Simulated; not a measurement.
## Charge state −1 of Si_V in LaVO4 (I4_1/amd)

How does the lattice of LaVO4 (I4_1/amd) respond to Si_V at charge −1, and which states lie at the filling edge? The model is a cell of 48 host atoms with 1 V taken out and 1 Si put in.

Main program and level: unnamed code; plane-wave PAW DFT, PBEsol; relaxation of all atoms of a supercell at fixed charge in a uniform background; PAW set soft_1.

**1. The structure**

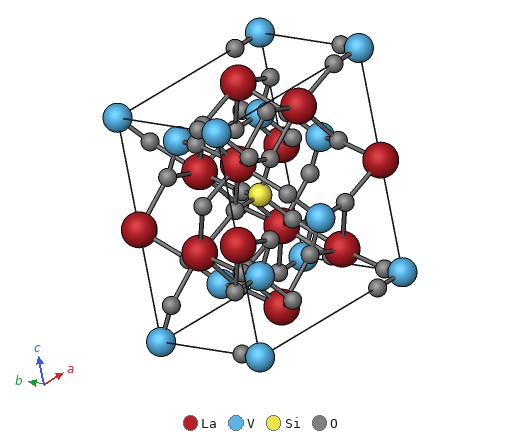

The cell as given, slightly off an axis (lanthanum red, vanadium blue, silicon yellow, oxygen grey). Some periodic images of atoms are drawn too.

The cell holds 48 atoms: 8 La, 7 V, 1 Si and 32 O. Cell: a = 9.866 Å, b = 9.866 Å, c = 10.511 Å, α = 57.8°, β = 57.8°, γ = 64.4°. It derives from LaVO4 (space group I4_1/amd). Nearest the centre at fractional (0.750, 0.750, 0.250): Si16 at 0.00 Å, O20 at 1.71 Å, O31 at 1.71 Å, O48 at 1.71 Å, O35 at 1.71 Å, La3 at 3.24 Å, La1 at 3.24 Å, O27 at 3.62 Å. The cell carries charge −1.

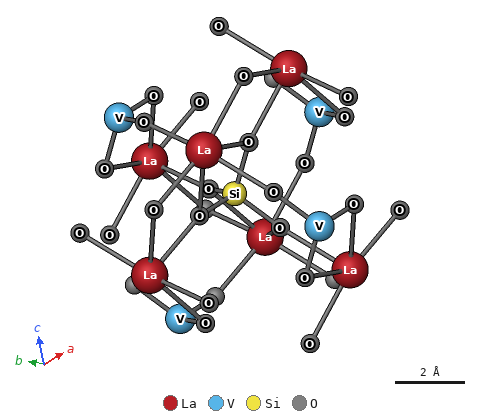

The atoms within 5 Å of the centre.

The host's dielectric constants go in as inputs: (3.93, 3.93, 4.89) for the electrons alone, (10.92, 10.92, 15.62) with the ions, computed on the host (DFPT, PBEsol).

The cell's shortest repeat is 9.9 Å.

**2. Geometry, PBEsol**

Random displacements of about 0.05 Å break the site symmetry at the start, so that the relaxation can reach a distorted minimum if there is one. Forces are taken at the zone centre alone. The cell holds 1 electron more than the neutral one, with a uniform background that keeps it neutral on the whole.

File qm1.relax/input.yaml:

```yaml
crystal:
  lattice:
    - [0.0, 7.43239134, 6.48806959]
    - [7.43239134, 0.0, 6.48806959]
    - [7.43239134, 7.43239134, 0.0]
  atoms:
    - { symbol: La, position: [0.0, 0.0, 0.0] }
    - { symbol: La, position: [0.25, 0.25, 0.25] }
    - { symbol: La, position: [0.5, 0.5, 0.5] }
    - { symbol: La, position: [0.75, 0.75, 0.75] }
    - { symbol: La, position: [0.125, 0.625, 0.875] }
    - { symbol: La, position: [0.375, 0.875, 0.125] }
    - { symbol: La, position: [0.625, 0.125, 0.375] }
    - { symbol: La, position: [0.875, 0.375, 0.625] }
    - { symbol: V, position: [0.125, 0.625, 0.375] }
    - { symbol: V, position: [0.375, 0.875, 0.625] }
    - { symbol: V, position: [0.625, 0.125, 0.875] }
    - { symbol: V, position: [0.875, 0.375, 0.125] }
    - { symbol: V, position: [0.0, 0.0, 0.5] }
    - { symbol: V, position: [0.25, 0.25, 0.75] }
    - { symbol: V, position: [0.5, 0.5, 0.0] }
    - { symbol: V, position: [0.75, 0.75, 0.25] }
    - { symbol: O, position: [0.004755, 0.82727, 0.67273] }
    - { symbol: O, position: [0.254755, 0.07727, 0.92273] }
    - { symbol: O, position: [0.504755, 0.32727, 0.17273] }
    - { symbol: O, position: [0.754755, 0.57727, 0.42273] }
    - { symbol: O, position: [0.129755, 0.45227, 0.370245] }
    - { symbol: O, position: [0.379755, 0.70227, 0.620245] }
    - { symbol: O, position: [0.629755, 0.95227, 0.870245] }
    - { symbol: O, position: [0.879755, 0.20227, 0.120245] }
    - { symbol: O, position: [0.20227, 0.879755, 0.79773] }
    - { symbol: O, position: [0.45227, 0.129755, 0.04773] }
    - { symbol: O, position: [0.70227, 0.379755, 0.29773] }
    - { symbol: O, position: [0.95227, 0.629755, 0.54773] }
    - { symbol: O, position: [0.07727, 0.254755, 0.745245] }
    - { symbol: O, position: [0.32727, 0.504755, 0.995245] }
    - { symbol: O, position: [0.57727, 0.754755, 0.245245] }
    - { symbol: O, position: [0.82727, 0.004755, 0.495245] }
    - { symbol: O, position: [0.245245, 0.42273, 0.754755] }
    - { symbol: O, position: [0.495245, 0.67273, 0.004755] }
    - { symbol: O, position: [0.745245, 0.92273, 0.254755] }
    - { symbol: O, position: [0.995245, 0.17273, 0.504755] }
    - { symbol: O, position: [0.120245, 0.79773, 0.20227] }
    - { symbol: O, position: [0.370245, 0.04773, 0.45227] }
    - { symbol: O, position: [0.620245, 0.29773, 0.70227] }
    - { symbol: O, position: [0.870245, 0.54773, 0.95227] }
    - { symbol: O, position: [0.04773, 0.370245, 0.129755] }
    - { symbol: O, position: [0.29773, 0.620245, 0.379755] }
    - { symbol: O, position: [0.54773, 0.870245, 0.629755] }
    - { symbol: O, position: [0.79773, 0.120245, 0.879755] }
    - { symbol: O, position: [0.17273, 0.995245, 0.32727] }
    - { symbol: O, position: [0.42273, 0.245245, 0.57727] }
    - { symbol: O, position: [0.67273, 0.495245, 0.82727] }
    - { symbol: O, position: [0.92273, 0.745245, 0.07727] }
  supercell: [1, 1, 1]
  defects: [{ substitution: { at: 15, symbol: Si } }]
total_charge: -1
basis:
  ecutwfc: 420
  xc_grid: 2
hamiltonian:
  xc: pbesol
  pseudopotentials: { kind: paw, paw: { folder: soft_1 }, xc_functional: pbe }
kpoints:
  mp_grid: { grid: [1, 1, 1] }
scf:
  occupations: { method: fixed }
  max_iter: 100
output:
  forces: true
  charged_corrections:
    epsilon: [3.93, 3.93, 4.89]
    static_epsilon: [10.92, 10.92, 15.62]
    defect_position: [0.75, 0.75, 0.25]
relax:
  f_tol: 0.02
  max_steps: 60
  random_displacement: { amplitude: 0.05, seed: 9228 }
checkpoint:
  write: "../qm1.relax.run"
  compress: false
  write_wavefunctions: true
  write_every: 100000
```

On the command line:

```sh
> dft run input.yaml --threads 8 --pin off --max-ram 17899MiB --backend cpu --events-out ev --progress --plain --runs-dir out
```

Numbers of over 12 decimals in the logs are rounded to 6 here.

The program printed:

```text
[... repeated set-up lines and file paths are left out, and long positions are rounded to six places ...]
Engine: dft, x86_64-unknown-linux-gnu
Pseudopotentials: kind: paw
Pseudopotential: La, paw, valence charge 11, recommended cutoff 420 eV (normal), soft_1/La.paw
Pseudopotential: V, paw, valence charge 13, recommended cutoff 420 eV (normal), soft_1/V.paw
Pseudopotential: Si, paw, valence charge 4, recommended cutoff 420 eV (normal), soft_1/Si.paw
Pseudopotential: O, paw, valence charge 6, recommended cutoff 420 eV (normal), soft_1/O.paw
Functional definition: PBEsol
  exchange = pbesol_x
  correlation = pbesol_c
Crystal: 48 atoms, lattice volume = 716.808 Å³
Basis set: ecut = 420 eV, 14021 PW (Γ), exchange–correlation on 144×144×144 points (8 copies of the dense FFT grid, shifted against one another)
Bands: 236, of which v1, the nominal top of the filled ones, is band 188 counted from 1 (187 counted from 0)
Symmetry: 1 space group operations
k-points: 1
Non-local potential: La, projectors of the file, l = 0: 3, l = 1: 2, l = 2: 2, l = 3: 3
Non-local potential: V, projectors of the file, l = 0: 3, l = 1: 2, l = 2: 3, l = 3: 1
Non-local potential: Si, projectors of the file, l = 0: 2, l = 1: 2, l = 2: 1
Non-local potential: O, projectors of the file, l = 0: 2, l = 1: 2, l = 2: 1
PAW form: soft (Blöchl's): semilocal exchange-correlation on the pseudo side does not see the compensation charge
PAW frozen core: La, regenerated for the run's functional, and the local potential with it (the file was generated under x = pbe(κ = 0.804, μ = 0.219515), c = pbe(β = 0.066725))
PAW frozen core: V, regenerated for the run's functional, and the local potential with it (the file was generated under x = pbe(κ = 0.804, μ = 0.219515), c = pbe(β = 0.066725))
PAW frozen core: Si, regenerated for the run's functional, and the local potential with it (the file was generated under x = pbe(κ = 0.804, μ = 0.219515), c = pbe(β = 0.066725))
PAW frozen core: O, regenerated for the run's functional, and the local potential with it (the file was generated under x = pbe(κ = 0.804, μ = 0.219515), c = pbe(β = 0.066725))
PAW one-centre angular grid: La, 590 points (default); XC on 64 Gauss nodes
PAW one-centre angular grid: V, 590 points (default); XC on 64 Gauss nodes
PAW one-centre angular grid: Si, 110 points (default); XC on 64 Gauss nodes
PAW one-centre angular grid: O, 110 points (default); XC on 64 Gauss nodes
Initial density: superposition of atomic densities (chi_scale 0.1, normalization cell, long waves kept (reshape's long-wave potential 0.12 eV rms))
Initial wavefunctions: pseudopotential atomic-orbital guess
Functional: x = pbesol(κ = 0.804, μ = 0.123457), c = pbesol(β = 0.046)
SCF iter   1: F=—  HF=-88121.473969 eV  |F-HF|=—  |Δ(HF+E_count)|=         —  Δρ=5.17e-2  dr2=3.03e1  ethr=3.10e-3  ⟨swp⟩=3.0  Hψ=700  notcnv=0  defer=36
preconditioner: auto → Resta (q_TF=auto, 2.450 Å⁻¹)  ε∞=6.7  [insulator: Δε(μ)=1.695 eV  Ē_g=10.137 eV  n_scr=164 (ndim 8)  ℏωp=24.2 eV  f_vac=0.000  ε∞_Penn≈6.7]
SCF iter   2: F=—  HF=-88116.222938 eV  |F-HF|=—  |Δ(HF+E_count)|=    5.25e0  Δρ=2.89e-2  dr2=9.24e0  ethr=3.10e-3  ⟨swp⟩=6.0  Hψ=656  notcnv=0  defer=46
SCF iter   3: F=—  HF=-88114.680056 eV  |F-HF|=—  |Δ(HF+E_count)|=    1.54e0  Δρ=2.07e-2  dr2=4.08e0  ethr=2.46e-3  ⟨swp⟩=4.0  Hψ=389  notcnv=0  defer=46
SCF iter   4: F=—  HF=-88114.256844 eV  |F-HF|=—  |Δ(HF+E_count)|=   4.23e-1  Δρ=1.57e-2  dr2=1.94e0  ethr=1.08e-3  ⟨swp⟩=5.0  Hψ=404  notcnv=0  defer=44
SCF iter   5: F=—  HF=-88114.033838 eV  |F-HF|=—  |Δ(HF+E_count)|=   2.23e-1  Δρ=4.38e-3  dr2=2.14e-1  ethr=5.15e-4  ⟨swp⟩=4.0  Hψ=616  notcnv=0  defer=44
SCF iter   6: F=—  HF=-88114.066197 eV  |F-HF|=—  |Δ(HF+E_count)|=   3.24e-2  Δρ=2.25e-3  dr2=4.45e-2  ethr=5.69e-5  ⟨swp⟩=5.0  Hψ=335  notcnv=0  defer=46
[...]
relax step   2: F+E_penalty+E_count = -88115.13765410 eV  Δ(F+E_penalty+E_count) = -1.042e0 eV  max|allowed force component| = 1.692e0 eV/Å  Δτ_max = 0.1949 Å  (9 SCF iters, dr2 threshold 1.00e-4 eV, accepted)
[...]
relax step   4: F+E_penalty+E_count = -88115.84297165 eV  Δ(F+E_penalty+E_count) = -1.802e-2 eV  max|allowed force component| = 2.455e-2 eV/Å  Δτ_max = 0.0288 Å  (8 SCF iters, dr2 threshold 2.47e-6 eV, accepted)
[...]
relax step   5: F+E_penalty+E_count = -88115.84345915 eV  Δ(F+E_penalty+E_count) = -4.875e-4 eV  max|allowed force component| = 3.994e-3 eV/Å  Δτ_max = 0.0076 Å  (8 SCF iters, accepted)
NSCF: frozen V_eff on 1 k-points
[...]
SCF converged after 8 iterations
Free energy (F): -88115.843459 eV
Harris-Foulkes:  -88115.843459 eV  (|F-HF|=7.05e-8)
Internal energy: -88115.843459 eV  (E = F + TS)
E sigma→0 (E₀):  -88115.843459 eV
Fermi energy:    6.177265 eV
--- Per-component energies (eV) ---
  E_band       = -2750.259541
  E_kinetic    = 8976.608395
  E_local      = -28307.830686  (includes V_loc(G=0)·N_el)
  E_nonlocal   = 2978.838836
  E_hartree    = 11090.488372
  E_xc         = -4260.180969
  E_vxc        = -5131.985547  (∫ρ·V_xc dr)
  E_paw        = -55830.586545  (= ΣΔE_a)
  E_vpaw       = -3446.900339  (= ΣTr[D̂ρ^β])
  E_aug_tail   = 0.033207  (compensation charges beyond the density's cutoff)
  E_ewald      = -22766.774887
  E_core_change = 3.560819  (= ΣΔE_core)
  E_smearing   = -0.000000  (= −TS)
  E_closure    = 0.000000  (closes the sum)
  E_deformation_potential = -16.102130  (in the stress; not in F)
  Σ components = -88115.843459   (vs F -88115.843459, Δ=0.00e0)
--- Forces (eV/Å), atoms counted from 1 ---
  atom   1  La    -0.00043061     0.00000969    -0.00191987
  atom   2  La    -0.00134965    -0.00014467    -0.00004072
  atom   3  La     0.00041712    -0.00072351     0.00215502
  [... 12 atoms left out ...]
  atom  16  Si     0.00033351    -0.00070130     0.00016033
  [... 3 atoms left out ...]
  atom  20  O     -0.00016951     0.00119505     0.00368201
  [... 1 atom left out ...]
  atom  22  O      0.00125560    -0.00036755    -0.00125206
  [... 4 atoms left out ...]
  atom  27  O     -0.00122372    -0.00041029    -0.00115317
  [... 3 atoms left out ...]
  atom  31  O      0.00055052    -0.00080944     0.00313763
  [... 3 atoms left out ...]
  atom  35  O      0.00081139    -0.00007437    -0.00368683
  [... 1 atom left out ...]
  atom  37  O     -0.00026793     0.00121395     0.00107449
  [... 10 atoms left out ...]
  atom  48  O     -0.00082334    -0.00061996    -0.00399376
  max |Σ_I F_I| component: 4.44e-5 eV/Å
--- Charged-cell corrections in eV (Makov–Payne, q = -1.000 e, ε = [10.920, 10.920, 15.620]) ---
  F (periodic)     = -88115.843459  (uncorrected; the corrections below are reported, never added to it)
  E_corr1          = +0.188859  (monopole, q²α_M/2ε̄L, of the cell on which ε is isotropic)
  F Makov-Payne    = -88115.654600  (F + E_corr1; no measured alignment; for a localised charge, not one spread in a band: unchecked)
  no potential alignment in this run, which stands beside a crystal: run the host's input off dft write-host-input, and read the two finished runs by dft place-levels (neither reads a slab, a wire or a sheet, whose cell leaves a vacuum)
--- Band table (eV) ---
  k-point 0: bands = ["-57.5179", "-57.5179", "-57.4175", "-57.4173", [... 228 left out ...] "11.3546", "11.3558", "11.3558", "11.3663"]
--- Relaxed structure (5 steps of the walk, 5 accepted, 0 SCFs on fresh bases) ---
  F+E_penalty+E_count = -88115.84345915 eV   max|allowed force component| = 3.994e-3 eV/Å
  atoms:
    - { symbol: La, position: [-0.004946, -0.005166, 0.004970] }
    - { symbol: La, position: [0.249688, 0.249919, 0.250017] }
    - { symbol: La, position: [0.504785, 0.504535, 0.495250] }
    [... 12 atoms left out ...]
    - { symbol: Si, position: [0.749918, 0.749686, 0.250104] }
    [... 3 atoms left out ...]
    - { symbol: O, position: [0.755079, 0.582560, 0.417269] }
    [... 1 atom left out ...]
    - { symbol: O, position: [0.374632, 0.701966, 0.625105] }
    [... 4 atoms left out ...]
    - { symbol: O, position: [0.701943, 0.374661, 0.297859] }
    [... 3 atoms left out ...]
    - { symbol: O, position: [0.582795, 0.754862, 0.244889] }
    [... 3 atoms left out ...]
    - { symbol: O, position: [0.744703, 0.916852, 0.255276] }
    [... 1 atom left out ...]
    - { symbol: O, position: [0.124973, 0.797629, 0.202321] }
    [... 10 atoms left out ...]
    - { symbol: O, position: [0.917082, 0.744492, 0.082973] }
```

The job ended after 14 s (8 threads of AMD EPYC 7B13 (Zen 3), shared host; peak memory 1.1 GiB; 90 s of CPU time).

Step by step:

```
step  energy less that of the first step (eV)  largest force component (eV/Å)
   1                                   0.0000                          3.1398
   2                                  -1.0424                          1.6923
   3                                  -1.7297                          0.1989
   4                                  -1.7477                          0.0245
   5                                  -1.7482                          0.0040
```

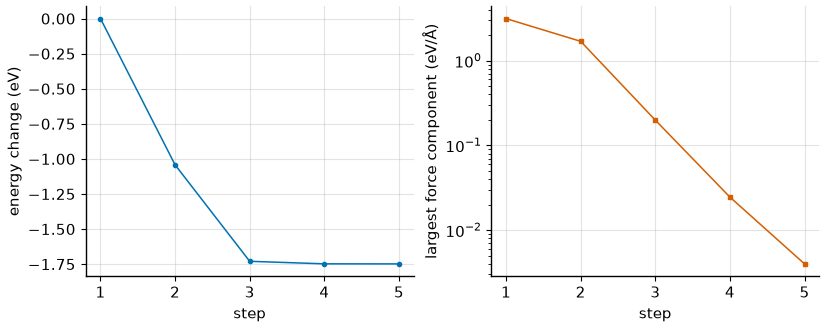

Energy and largest force along the relaxation.

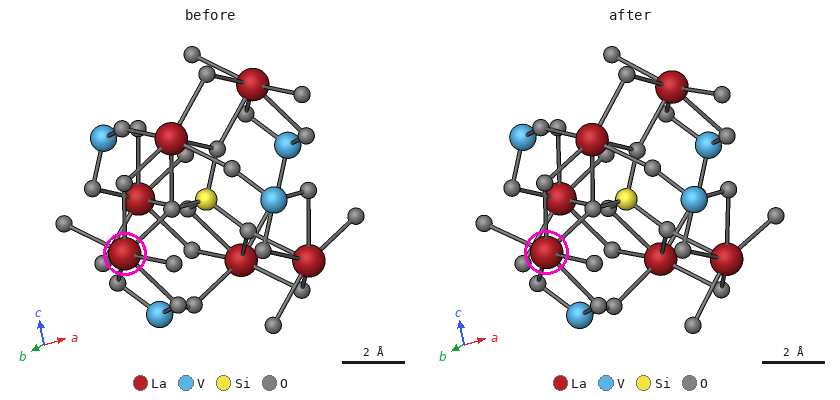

Before and after: the atoms that start within 5 Å of the centre. La6, which moves most, is ringed if it is among them.

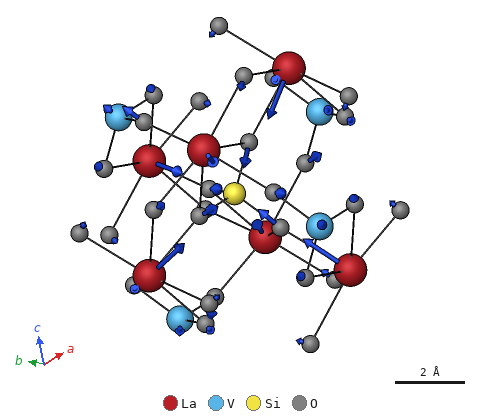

Displacements in the relaxation from the typed sites near the centre, exaggerated, the mean shift taken out; the longest in the cell stands for 0.10 Å.

The atoms that moved most (Å, from the sites as typed, ahead of the random displacement, the mean shift of all atoms taken out):

```
atom      dx      dy      dz  length
 La6   0.000   0.090   0.044   0.100
 La7  -0.089  -0.001  -0.044   0.100
 La5   0.089  -0.001  -0.044   0.099
 La8   0.000  -0.088   0.044   0.098
 La1   0.000   0.001  -0.063   0.063
 La3  -0.001   0.001   0.063   0.063
 O31  -0.001   0.039   0.039   0.056
 O35  -0.039   0.001  -0.039   0.055
```

The largest force component ends at 0.0040 eV/Å, within the tolerance of 0.02 eV/Å. The energy fell by 1.75 eV, counted from the randomly displaced start.

Neighbours of Si16 at the end:

```
atom  distance (Å)
 O31         1.657
 O20         1.657
 O35         1.657
 O48         1.657
 La1         3.181
 La3         3.181
 O44         3.667
 O37         3.667
 O27         3.667
 O22         3.667
```

**3. A series in grids and precision**

File qm1.x1r4auto/input.yaml:

```yaml
crystal:
  checkpoint: "../qm1.relax.run"
  host: checkpoint
total_charge: -1
basis:
  ecutwfc: 420
  xc_grid: 1
  ecutrho_ratio: 4
  precision: auto
hamiltonian:
  xc: pbesol
  pseudopotentials: { kind: paw, paw: { folder: soft_1 }, xc_functional: pbe }
kpoints:
  mp_grid: { grid: [1, 1, 1] }
scf:
  occupations: { method: fixed }
  max_iter: 100
output:
  forces: true
  charged_corrections:
    epsilon: [3.93, 3.93, 4.89]
    static_epsilon: [10.92, 10.92, 15.62]
    defect_position: [0.75, 0.75, 0.25]
  eigenvalues: true
checkpoint:
  write: "../qm1.x1r4auto.run"
  compress: false
  write_wavefunctions: false
  write_every: 100000
```

Single points on the same structure, on AMD EPYC 7B13 (Zen 3), shared host:

```
                                 setting  threads  energy less the last (eV)  largest force (eV/Å)  SCF cycles   time  peak memory (GiB)
xc_grid 1 ecutrho_ratio 4 precision auto        8                    -0.0027                 0.004          15  4.8 s                1.0
xc_grid 2 ecutrho_ratio 4 precision auto        8                    -0.0022                 0.004          15  4.9 s                1.0
xc_grid 3 ecutrho_ratio 4 precision auto        8                    -0.0022                 0.004          15  5.7 s                1.3
xc_grid 2 ecutrho_ratio 6 precision auto        8                    -0.0021                 0.004          15  5.2 s                1.3
xc_grid 2 ecutrho_ratio 9 precision auto        8                    -0.0021                 0.004          15  6.4 s                1.7
 xc_grid 2 ecutrho_ratio 4 precision f64        8                    -0.0022                 0.004          15  6.6 s               0.96
xc_grid 1 ecutrho_ratio 3 precision auto        8                     0.0000                 0.004          16    5 s               0.94
```

**4. Results**

| Property | Result |
| --- | --- |
| charge | −1 |
| total moment | none, the run has no spin polarisation |
| energy gained in the first finished relaxation of this state as set up | 1.75 eV, from the randomly displaced start |
| largest displacement from the ideal sites | 0.10 Å |
| neighbours of Si16 | O 1.66, O 1.66, O 1.66, O 1.66, La 3.18, La 3.18 Å |
| move of Si16 off its site | 0.00 Å |

At charge −1 the cell relaxes by 1.75 eV from its start (a figure that depends in part on that start) in its first finished relaxation; after the last one (PBEsol) atoms stand up to 0.10 Å from the ideal sites. The energy fell by 1.748 eV from the randomly displaced start; against the sites as typed, La6 ends farthest off, by 0.10 Å, once the mean shift is taken out. The character of the states at the filling edge was not obtained, because no run with that analysis finished for this charge. What this leaves open: sampling at the zone centre alone can move energies of charged and open-shell states by tenths of an eV or more in cells of this size; PBEsol makes the gap too small and tends to spread out bound carriers; spin–orbit coupling, which can matter with heavy atoms, is left out.

[Logs are printed without paths, hosts, clocks, repeated set-up lines and the standing remarks that a program may print on its own settings, such as how far it seeks lower states.]

[Hosts, paths, dates, database ids (printed as entryN), source tags and the programs' standing remarks are cut or masked in the printed files.]

[A defect's name tells the site on which it was built; relaxed atoms can leave that site.]

[For some hosts the program warned that the k-mesh of the response run may be too coarse for force constants and the static dielectric constant; such warnings are not shown here.]
